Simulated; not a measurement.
## Charge state +2 of Br_N in GaN (F-43m)

Aim: the structure, spin and electronic states of Br_N in GaN (F-43m) with charge +2. The model is a cell of 54 host atoms with 1 N taken out and 1 Br put in.

Method: plane-wave PAW DFT, r2SCAN; relaxation and single points of a defect supercell at fixed charge in a uniform background.

## 1. Set-up

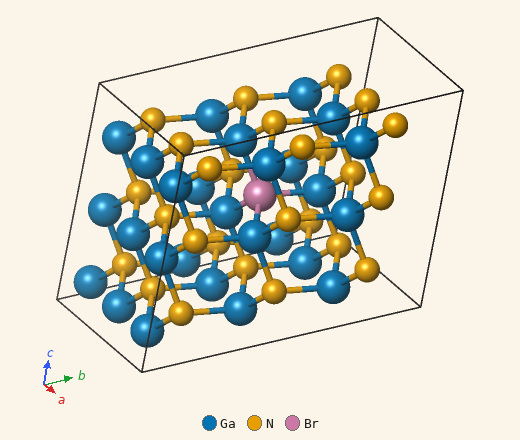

The cell as given, slightly off an axis (gallium blue, nitrogen orange, bromine pink).

The cell holds 54 atoms: 27 Ga, 26 N and 1 Br. Its edges and angles: a = 9.542 Å, b = 9.542 Å, c = 9.542 Å, α = 60.0°, β = 60.0°, γ = 60.0°. It derives from GaN (space group F-43m). Nearest the centre at fractional (0.417, 0.417, 0.417): Br28 at 0.00 Å, Ga29 at 1.95 Å, Ga45 at 1.95 Å, Ga33 at 1.95 Å, Ga27 at 1.95 Å, N46 at 3.18 Å, N34 at 3.18 Å, N16 at 3.18 Å. The cell carries charge +2.

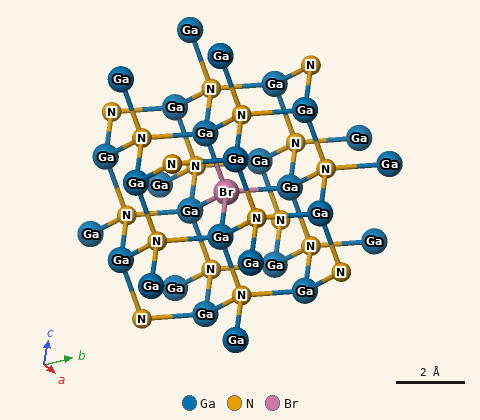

The atoms within 5 Å of the centre.

Structure file:

```xyz
54
Lattice="0.0000 6.7473 6.7473 6.7473 0.0000 6.7473 6.7473 6.7473 0.0000" Properties=species:S:1:pos:R:3 pbc="T T T"
Ga    0.0000    0.0000    0.0000
N     1.1245    1.1245    1.1245
Ga    2.2491    2.2491    0.0000
N     3.3736    3.3736    1.1245
Ga    4.4982    4.4982    0.0000
N     5.6227    5.6227    1.1245
Ga    2.2491    0.0000    2.2491
N     3.3736    1.1245    3.3736
Ga    4.4982    2.2491    2.2491
N     5.6227    3.3736    3.3736
Ga    6.7473    4.4982    2.2491
N     7.8718    5.6227    3.3736
Ga    4.4982    0.0000    4.4982
N     5.6227    1.1245    5.6227
Ga    6.7473    2.2491    4.4982
N     7.8718    3.3736    5.6227
Ga    8.9964    4.4982    4.4982
N    10.1209    5.6227    5.6227
Ga    0.0000    2.2491    2.2491
N     1.1245    3.3736    3.3736
Ga    2.2491    4.4982    2.2491
N     3.3736    5.6227    3.3736
Ga    4.4982    6.7473    2.2491
N     5.6227    7.8718    3.3736
Ga    2.2491    2.2491    4.4982
N     3.3736    3.3736    5.6227
Ga    4.4982    4.4982    4.4982
Br    5.6227    5.6227    5.6227
Ga    6.7473    6.7473    4.4982
N     7.8718    7.8718    5.6227
Ga    4.4982    2.2491    6.7473
N     5.6227    3.3736    7.8718
Ga    6.7473    4.4982    6.7473
N     7.8718    5.6227    7.8718
Ga    8.9964    6.7473    6.7473
N    10.1209    7.8718    7.8718
Ga    0.0000    4.4982    4.4982
N     1.1245    5.6227    5.6227
Ga    2.2491    6.7473    4.4982
N     3.3736    7.8718    5.6227
Ga    4.4982    8.9964    4.4982
N     5.6227   10.1209    5.6227
Ga    2.2491    4.4982    6.7473
N     3.3736    5.6227    7.8718
Ga    4.4982    6.7473    6.7473
N     5.6227    7.8718    7.8718
Ga    6.7473    8.9964    6.7473
N     7.8718   10.1209    7.8718
Ga    4.4982    4.4982    8.9964
N     5.6227    5.6227   10.1209
Ga    6.7473    6.7473    8.9964
N     7.8718    7.8718   10.1209
Ga    8.9964    8.9964    8.9964
N    10.1209   10.1209   10.1209
```

The host's dielectric constants go in as inputs: 6.00 for the electrons alone, 10.56 with the ions, computed on the host (DFPT, PBEsol, on the r2SCAN cell), and a cell off the functional's own equilibrium shifts the ionic part.

The cell's shortest repeat is 9.5 Å.

## 2. Geometry, r2SCAN

Each atom starts 0.05 Å or so off its site in a random direction: a symmetric start keeps its symmetry, and would miss off-centre moves and Jahn–Teller distortions. Forces are taken on a 2×2×2 shifted mesh. The cell holds 2 electrons fewer than the neutral one, with a uniform background that keeps it neutral on the whole.

The input, qp2.relax/input.yaml:

```yaml
crystal:
  lattice:
    - [0.0, 6.74729083, 6.74729083]
    - [6.74729083, 0.0, 6.74729083]
    - [6.74729083, 6.74729083, 0.0]
  atoms:
    - { symbol: Ga, position: [0.0, 0.0, 0.0] }
    - { symbol: "N", position: [0.08333333, 0.08333333, 0.08333333] }
    - { symbol: Ga, position: [0.0, 0.0, 0.33333333] }
    - { symbol: "N", position: [0.08333333, 0.08333333, 0.41666667] }
    - { symbol: Ga, position: [0.0, 0.0, 0.66666667] }
    - { symbol: "N", position: [0.08333333, 0.08333333, 0.75] }
    - { symbol: Ga, position: [0.0, 0.33333333, 0.0] }
    - { symbol: "N", position: [0.08333333, 0.41666667, 0.08333333] }
    - { symbol: Ga, position: [0.0, 0.33333333, 0.33333333] }
    - { symbol: "N", position: [0.08333333, 0.41666667, 0.41666667] }
    - { symbol: Ga, position: [0.0, 0.33333333, 0.66666667] }
    - { symbol: "N", position: [0.08333333, 0.41666667, 0.75] }
    - { symbol: Ga, position: [0.0, 0.66666667, 0.0] }
    - { symbol: "N", position: [0.08333333, 0.75, 0.08333333] }
    - { symbol: Ga, position: [0.0, 0.66666667, 0.33333333] }
    - { symbol: "N", position: [0.08333333, 0.75, 0.41666667] }
    - { symbol: Ga, position: [0.0, 0.66666667, 0.66666667] }
    - { symbol: "N", position: [0.08333333, 0.75, 0.75] }
    - { symbol: Ga, position: [0.33333333, 0.0, 0.0] }
    - { symbol: "N", position: [0.41666667, 0.08333333, 0.08333333] }
    - { symbol: Ga, position: [0.33333333, 0.0, 0.33333333] }
    - { symbol: "N", position: [0.41666667, 0.08333333, 0.41666667] }
    - { symbol: Ga, position: [0.33333333, 0.0, 0.66666667] }
    - { symbol: "N", position: [0.41666667, 0.08333333, 0.75] }
    - { symbol: Ga, position: [0.33333333, 0.33333333, 0.0] }
    - { symbol: "N", position: [0.41666667, 0.41666667, 0.08333333] }
    - { symbol: Ga, position: [0.33333333, 0.33333333, 0.33333333] }
    - { symbol: Br, position: [0.41666667, 0.41666667, 0.41666667] }
    - { symbol: Ga, position: [0.33333333, 0.33333333, 0.66666667] }
    - { symbol: "N", position: [0.41666667, 0.41666667, 0.75] }
    - { symbol: Ga, position: [0.33333333, 0.66666667, 0.0] }
    - { symbol: "N", position: [0.41666667, 0.75, 0.08333333] }
    - { symbol: Ga, position: [0.33333333, 0.66666667, 0.33333333] }
    - { symbol: "N", position: [0.41666667, 0.75, 0.41666667] }
    - { symbol: Ga, position: [0.33333333, 0.66666667, 0.66666667] }
    - { symbol: "N", position: [0.41666667, 0.75, 0.75] }
    - { symbol: Ga, position: [0.66666667, 0.0, 0.0] }
    - { symbol: "N", position: [0.75, 0.08333333, 0.08333333] }
    - { symbol: Ga, position: [0.66666667, 0.0, 0.33333333] }
    - { symbol: "N", position: [0.75, 0.08333333, 0.41666667] }
    - { symbol: Ga, position: [0.66666667, 0.0, 0.66666667] }
    - { symbol: "N", position: [0.75, 0.08333333, 0.75] }
    - { symbol: Ga, position: [0.66666667, 0.33333333, 0.0] }
    - { symbol: "N", position: [0.75, 0.41666667, 0.08333333] }
    - { symbol: Ga, position: [0.66666667, 0.33333333, 0.33333333] }
    - { symbol: "N", position: [0.75, 0.41666667, 0.41666667] }
    - { symbol: Ga, position: [0.66666667, 0.33333333, 0.66666667] }
    - { symbol: "N", position: [0.75, 0.41666667, 0.75] }
    - { symbol: Ga, position: [0.66666667, 0.66666667, 0.0] }
    - { symbol: "N", position: [0.75, 0.75, 0.08333333] }
    - { symbol: Ga, position: [0.66666667, 0.66666667, 0.33333333] }
    - { symbol: "N", position: [0.75, 0.75, 0.41666667] }
    - { symbol: Ga, position: [0.66666667, 0.66666667, 0.66666667] }
    - { symbol: "N", position: [0.75, 0.75, 0.75] }
  host:
    repeats: [3, 3, 3]
    atoms:
      - { symbol: Ga, position: [0.0, 0.0, 0.0] }
      - { symbol: "N", position: [0.25, 0.25, 0.25] }
total_charge: 2
basis:
  ecutwfc: 500
  xc_grid: 2
hamiltonian:
  xc: r2scan
  pseudopotentials: { kind: paw, paw: { folder: soft_1 } }
kpoints:
  mp_grid: { grid: [2, 2, 2], shift: [0.5, 0.5, 0.5] }
scf:
  occupations: { method: fixed }
  max_iter: 60
output:
  forces: true
  charged_corrections:
    epsilon: 6.0
    static_epsilon: 10.56
    defect_position: [0.416667, 0.416667, 0.416667]
relax:
  f_tol: 0.02
  max_steps: 80
  random_displacement: { amplitude: 0.05, seed: 2618 }
checkpoint:
  write: "../qp2.relax.run"
  compress: false
  write_wavefunctions: true
  write_every: 100000
```

Run with:

```console
$ dft run input.yaml --threads 4 --pin off --max-ram 15073MiB --backend cpu --events-out ev --progress --plain --runs-dir out
```

Numbers of over 12 decimals in the logs are rounded to 6 here.

What it wrote:

```text
[... repeated set-up lines and file paths are left out, and long positions are rounded to six places ...]
Engine: dft, aarch64-unknown-linux-gnu
Pseudopotentials: kind: paw
Pseudopotential: Ga, paw, valence charge 13, recommended cutoff 500 eV (meta_gga), soft_1/Ga.paw
Pseudopotential: N, paw, valence charge 5, recommended cutoff 500 eV (meta_gga), soft_1/N.paw
Pseudopotential: Br, paw, valence charge 7, recommended cutoff 500 eV (meta_gga), soft_1/Br.paw
Functional definition: r2SCAN
  parameter k0 = 0.174
  parameter k1 = 0.065
  parameter a1 = 4.9479
  exchange = r2scan_x(k0 = k0, k1 = k1, a1 = a1)
  correlation = r2scan_c
Crystal: 54 atoms, lattice volume = 614.353 Å³
Basis set: ecut = 500 eV, 15593 PW (Γ), exchange–correlation on 144×144×144 points (8 copies of the dense FFT grid, shifted against one another)
Bands: 297, of which v1, the nominal top of the filled ones, is band 243 counted from 1 (242 counted from 0)
Symmetry: 1 space group operations
k-points: 4 of 8 (time reversal used)
Non-local potential: Ga, projectors of the file, l = 0: 2, l = 1: 2, l = 2: 3, l = 3: 1
Non-local potential: N, projectors of the file, l = 0: 2, l = 1: 2, l = 2: 1
Non-local potential: Br, projectors of the file, l = 0: 2, l = 1: 2, l = 2: 2
PAW form: soft (Blöchl's): semilocal exchange-correlation on the pseudo side does not see the compensation charge
PAW frozen core: Ga, regenerated for the run's functional (the file was generated under x = pbe(κ = 0.804, μ = 0.219515), c = pbe(β = 0.066725))
PAW frozen core: N, regenerated for the run's functional (the file was generated under x = pbe(κ = 0.804, μ = 0.219515), c = pbe(β = 0.066725))
PAW frozen core: Br, regenerated for the run's functional (the file was generated under x = pbe(κ = 0.804, μ = 0.219515), c = pbe(β = 0.066725))
PAW one-centre angular grid: Ga, 590 points (default); XC on 160 Gauss nodes
PAW one-centre angular grid: N, 302 points (default); XC on 160 Gauss nodes
PAW one-centre angular grid: Br, 302 points (default); XC on 160 Gauss nodes
Initial density: superposition of atomic densities (chi_scale 0.1, normalization cell, long waves kept (reshape's long-wave potential 0.03 eV rms))
Initial wavefunctions: pseudopotential atomic-orbital guess
Functional: x = r2scan, c = r2scan; τ floored in thin density (d = 2e-4 eV/Å³)
SCF iter   1: F=—  HF=-115200.559838 eV  |F-HF|=—  |Δ(HF+E_count)|=         —  Δρ=1.30e-1  dr2=8.79e1  dr2_τ=7.77e0  ethr=3.10e-3  ⟨swp⟩=4.0  Hψ=3143  notcnv=0  defer=200
preconditioner: auto → Resta (q_TF=auto, 2.624 Å⁻¹)  ε∞=4.3  [insulator: Δε(μ)=3.474 eV  Ē_g=18.252 eV  n_scr=168 (ndim 8)  ℏωp=33.0 eV  f_vac=0.000  ε∞_Penn≈4.3]
SCF iter   2: F=—  HF=-115179.569320 eV  |F-HF|=—  |Δ(HF+E_count)|=    2.10e1  Δρ=5.56e-2  dr2=1.27e1  dr2_τ=1.17e0  ethr=3.10e-3  ⟨swp⟩=3.0  Hψ=2292  notcnv=0  defer=204
SCF iter   3: F=—  HF=-115179.057215 eV  |F-HF|=—  |Δ(HF+E_count)|=   5.12e-1  Δρ=1.89e-2  dr2=1.86e0  dr2_τ=1.23e-1  ethr=2.61e-3  ⟨swp⟩=3.0  Hψ=1651  notcnv=0  defer=203
SCF iter   4: F=—  HF=-115178.867396 eV  |F-HF|=—  |Δ(HF+E_count)|=   1.90e-1  Δρ=4.96e-3  dr2=8.98e-2  dr2_τ=3.50e-3  ethr=3.83e-4  ⟨swp⟩=4.0  Hψ=2289  notcnv=0  defer=208
SCF iter   5: F=—  HF=-115178.924008 eV  |F-HF|=—  |Δ(HF+E_count)|=   5.66e-2  Δρ=1.53e-3  dr2=1.34e-2  dr2_τ=1.23e-3  ethr=1.85e-5  ⟨swp⟩=3.0  Hψ=1978  notcnv=0  defer=208
SCF iter   6: F=—  HF=-115178.915819 eV  |F-HF|=—  |Δ(HF+E_count)|=   8.19e-3  Δρ=4.96e-4  dr2=1.94e-3  dr2_τ=7.70e-5  ethr=2.76e-6  ⟨swp⟩=2.0  Hψ=1970  notcnv=0  defer=208
SCF iter   7: F=—  HF=-115178.915868 eV  |F-HF|=—  |Δ(HF+E_count)|=   4.91e-5  Δρ=1.91e-4  dr2=2.48e-4  dr2_τ=3.03e-5  ethr=4.00e-7  ⟨swp⟩=2.0  Hψ=2163  notcnv=0  defer=208
SCF iter   8: F=—  HF=-115178.915860 eV  |F-HF|=—  |Δ(HF+E_count)|=   8.78e-6  Δρ=6.38e-5  dr2=2.57e-5  dr2_τ=1.80e-6  ethr=5.11e-8  ⟨swp⟩=2.0  Hψ=1954  notcnv=0  defer=208
SCF iter   9: F=-115178.915865 eV  HF=-115178.915867 eV  |F-HF|=2.53e-6  |Δ(HF+E_count)|=   7.38e-6  Δρ=2.53e-5  dr2=4.78e-6  dr2_τ=2.92e-7  ethr=2.06e-9  ⟨swp⟩=4.0  Hψ=4049  notcnv=0
SCF 1 converged in 9 iterations: F = -115178.915865 eV  dr2 = 4.78e-6
  greatest PAW one-centre occupation: 0.995 electrons in one spin orbital (limit 2), on the Ga atom at site 32 (counted from 0), in its partial waves of l = 2
relax step   1: F+E_penalty+E_count = -115178.91586456 eV  Δ(F+E_penalty+E_count) = +0.000e0 eV  max|allowed force component| = 9.350e0 eV/Å  Δτ_max = 0.0000 Å  (9 SCF iters, dr2 threshold 1.00e-5 eV, accepted)
[... the SCF cycles and remarks between the steps are left out from here to the last step ...]
relax step   2: F+E_penalty+E_count = -115186.23516740 eV  Δ(F+E_penalty+E_count) = -7.319e0 eV  max|allowed force component| = 3.948e0 eV/Å  Δτ_max = 0.1949 Å  (7 SCF iters, dr2 threshold 1.00e-4 eV, accepted)
relax step   3: F+E_penalty+E_count = -115189.02738863 eV  Δ(F+E_penalty+E_count) = -2.792e0 eV  max|allowed force component| = 9.162e-1 eV/Å  Δτ_max = 0.2000 Å  (7 SCF iters, dr2 threshold 1.00e-4 eV, accepted)
relax step   4: F+E_penalty+E_count = -115189.25792182 eV  Δ(F+E_penalty+E_count) = -2.305e-1 eV  max|allowed force component| = 9.688e-2 eV/Å  Δτ_max = 0.0866 Å  (6 SCF iters, dr2 threshold 5.25e-5 eV, accepted)
relax step   5: F+E_penalty+E_count = -115189.26069808 eV  Δ(F+E_penalty+E_count) = -2.776e-3 eV  max|allowed force component| = 3.414e-2 eV/Å  Δτ_max = 0.0094 Å  (6 SCF iters, dr2 threshold 5.87e-7 eV, accepted)
SCF iter   1: F=—  HF=-115189.260952 eV  |F-HF|=—  |Δ(HF+E_count)|=         —  Δρ=3.38e-4  dr2=2.89e-4  dr2_τ=1.52e-4  ethr=5.41e-7  ⟨swp⟩=4.0  Hψ=2688  notcnv=0  defer=208
SCF iter   2: F=—  HF=-115189.261098 eV  |F-HF|=—  |Δ(HF+E_count)|=   1.46e-4  Δρ=1.69e-4  dr2=6.05e-5  dr2_τ=9.30e-7  ethr=5.94e-8  ⟨swp⟩=2.5  Hψ=2246  notcnv=0  defer=193
SCF iter   3: F=—  HF=-115189.261040 eV  |F-HF|=—  |Δ(HF+E_count)|=   5.83e-5  Δρ=2.79e-5  dr2=7.14e-6  dr2_τ=6.35e-7  ethr=1.24e-8  ⟨swp⟩=2.0  Hψ=1907  notcnv=0  defer=193
SCF iter   4: F=—  HF=-115189.261040 eV  |F-HF|=—  |Δ(HF+E_count)|=   4.96e-8  Δρ=1.27e-5  dr2=1.31e-6  dr2_τ=1.26e-7  ethr=1.47e-9  ⟨swp⟩=2.0  Hψ=1908  notcnv=0  defer=193
SCF iter   5: F=—  HF=-115189.261040 eV  |F-HF|=—  |Δ(HF+E_count)|=   5.19e-8  Δρ=5.43e-6  dr2=2.87e-7  dr2_τ=6.69e-9  ethr=2.69e-10  ⟨swp⟩=2.0  Hψ=1936  notcnv=0  defer=193
SCF iter   6: F=-115189.261040 eV  HF=-115189.261040 eV  |F-HF|=4.48e-8  |Δ(HF+E_count)|=   3.64e-9  Δρ=2.59e-6  dr2=4.15e-8  dr2_τ=2.77e-9  ethr=2.06e-11  ⟨swp⟩=4.0  Hψ=3859  notcnv=0
SCF 6 converged in 6 iterations: F = -115189.261040 eV  dr2 = 4.15e-8
relax step   6: F+E_penalty+E_count = -115189.26103961 eV  Δ(F+E_penalty+E_count) = -3.415e-4 eV  max|allowed force component| = 1.113e-3 eV/Å  Δτ_max = 0.0015 Å  (6 SCF iters, accepted)
NSCF: frozen V_eff on 4 k-points
the band table was solved once a step of the walk had ended and its energy, with any forces and stress, was formed, with the checks that follow a solve (4650 applications of the Hamiltonian). They found nothing against the state; [...]
iter 1 solved again at ethr=8.53e-12 eV; its pass at ethr=3.10e-3 eV (dr2=4.15e-8 eV) is discarded
SCF iter   1: F=—  HF=-115189.261040 eV  |F-HF|=—  |Δ(HF+E_count)|=         —  Δρ=2.59e-6  dr2=4.15e-8  dr2_τ=2.77e-9  ethr=8.53e-12  ⟨swp⟩=1.0  Hψ=3304  notcnv=0
SCF iter   2: F=-115189.261040 eV  HF=-115189.261040 eV  |F-HF|=1.64e-9  |Δ(HF+E_count)|=   1.38e-8  Δρ=1.15e-6  dr2=9.59e-9  dr2_τ=6.07e-10  ethr=8.53e-12  ⟨swp⟩=4.0  Hψ=3490  notcnv=0
SCF 7 converged in 2 iterations: F = -115189.261040 eV  dr2 = 9.59e-9
NSCF: frozen V_eff on 4 k-points
the band table was solved once a step of the walk had ended and its energy, with any forces and stress, was formed, with the checks that follow a solve (3558 applications of the Hamiltonian). They found nothing against the state; [...]
SCF converged after 2 iterations
Free energy (F): -115189.261040 eV
Harris-Foulkes:  -115189.261040 eV  (|F-HF|=1.64e-9)
Internal energy: -115189.261040 eV  (E = F + TS)
E sigma→0 (E₀):  -115189.261040 eV
Fermi energy:    9.635763 eV
--- Per-component energies (eV) ---
  E_band       = -297.168108
  E_kinetic    = 6491.801620
  E_local      = -38410.240572  (includes V_loc(G=0)·N_el)
  E_nonlocal   = -1418.670496
  E_hartree    = 24407.782291
  E_xc         = -3243.133701
  E_vxc        = -3801.708762  (∫ρ·V_xc dr)
  E_paw        = -60018.539158  (= ΣΔE_a)
  E_vpaw       = -12179.472630  (= ΣTr[D̂ρ^β])
  E_aug_tail   = 0.000553  (compensation charges beyond the density's cutoff)
  E_vtau       = 205.557354  (kinetic-family band-sum trace: ∫τ·v_τ [+ j·A + Jᵃ·Aᵃ] dr)
  E_ewald      = -42979.701934
  E_core_change = -18.559642  (= ΣΔE_core)
  E_smearing   = -0.000000  (= −TS)
  E_closure    = 0.000000  (closes the sum)
  E_deformation_potential = 36.717270  (in the stress; not in F)
  Σ components = -115189.261040   (vs F -115189.261040, Δ=0.00e0)
--- Forces (eV/Å), atoms counted from 1 ---
  atom   1  Ga     0.00009670     0.00015950     0.00015777
  atom   2  N     -0.00042994    -0.00036795    -0.00035175
  [... 9 atoms left out ...]
  atom  12  N     -0.00021803     0.00010414    -0.00012450
  [... 3 atoms left out ...]
  atom  16  N      0.00004559    -0.00004456     0.00020150
  [... 10 atoms left out ...]
  atom  27  Ga    -0.00016422    -0.00013588    -0.00019808
  atom  28  Br    -0.00075533     0.00109126    -0.00106193
  atom  29  Ga    -0.00037607    -0.00007030    -0.00004166
  atom  30  N     -0.00019245     0.00017173    -0.00015781
  [... 2 atoms left out ...]
  atom  33  Ga     0.00044341    -0.00057314     0.00048025
  atom  34  N     -0.00004208    -0.00014238    -0.00004085
  [... 10 atoms left out ...]
  atom  45  Ga    -0.00017177     0.00004194    -0.00007835
  atom  46  N     -0.00019611     0.00018811    -0.00010255
  [... 8 atoms left out ...]
  max |Σ_I F_I| component: 3.67e-3 eV/Å
--- Charged-cell corrections in eV (Makov–Payne, q = +2.000 e, ε = 10.560) ---
  F (periodic)     = -115189.261040  (uncorrected; the corrections below are reported, never added to it)
  E_corr1          = +0.926584  (monopole, q²α_M/2εL)
  F Makov-Payne    = -115188.334456  (F + E_corr1; no measured alignment; for a localised charge, not one spread in a band: unchecked)
  no potential alignment in this run, which stands beside a crystal: run the host's input off dft write-host-input, and read the two finished runs by dft place-levels (neither reads a slab, a wire or a sheet, whose cell leaves a vacuum)
--- Band table (eV) ---
  k-point 0: bands = ["-8.2201", "-7.0232", "-6.6702", "-6.5560", [... 289 left out ...] "19.1417", "19.2465", "19.4317", "20.2414"]
  k-point 1: bands = ["-8.2112", "-6.8961", "-6.7629", "-6.6450", [... 289 left out ...] "18.8173", "18.8955", "19.2606", "19.6291"]
  [... further k-points left out ...]
--- Relaxed structure (6 steps of the walk, 6 accepted, 0 SCFs on fresh bases) ---
  F+E_penalty+E_count = -115189.26103961 eV   max|allowed force component| = 1.113e-3 eV/Å
  atoms:
    - { symbol: Ga, position: [-0.000577, 2.564822814195945e-5, 0.000269] }
    - { symbol: N, position: [0.083107, 0.083711, 0.083955] }
    [... 9 atoms left out ...]
    - { symbol: N, position: [0.078673, 0.418058, 0.752853] }
    [... 3 atoms left out ...]
    - { symbol: N, position: [0.078674, 0.752605, 0.418303] }
    [... 10 atoms left out ...]
    - { symbol: Ga, position: [0.314850, 0.315454, 0.315705] }
    - { symbol: Br, position: [0.416361, 0.416993, 0.417220] }
    - { symbol: Ga, position: [0.314866, 0.315474, 0.721862] }
    - { symbol: N, position: [0.417471, 0.418079, 0.752849] }
    [... 2 atoms left out ...]
    - { symbol: Ga, position: [0.314867, 0.721612, 0.315722] }
    - { symbol: N, position: [0.417474, 0.752603, 0.418323] }
    [... 10 atoms left out ...]
    - { symbol: Ga, position: [0.720999, 0.315475, 0.315725] }
    - { symbol: N, position: [0.751995, 0.418079, 0.418322] }
    [... 8 atoms left out ...]
```

Run time: 6.4 min. Hardware: 4 threads of Arm Neoverse V1, shared host; peak memory 5.2 GiB.

[end of part 1 of 2]

[Logs are printed without paths, hosts, clocks, repeated set-up lines and the standing remarks that a program may print on its own settings, such as how far it seeks lower states.]

[Hosts, paths, dates, database ids (printed as entryN), source tags and the programs' standing remarks are cut or masked in the printed files.]

[A defect's name tells the site on which it was built; relaxed atoms can leave that site.]

[For some hosts the program warned that the k-mesh of the response run may be too coarse for force constants and the static dielectric constant; such warnings are not shown here.]
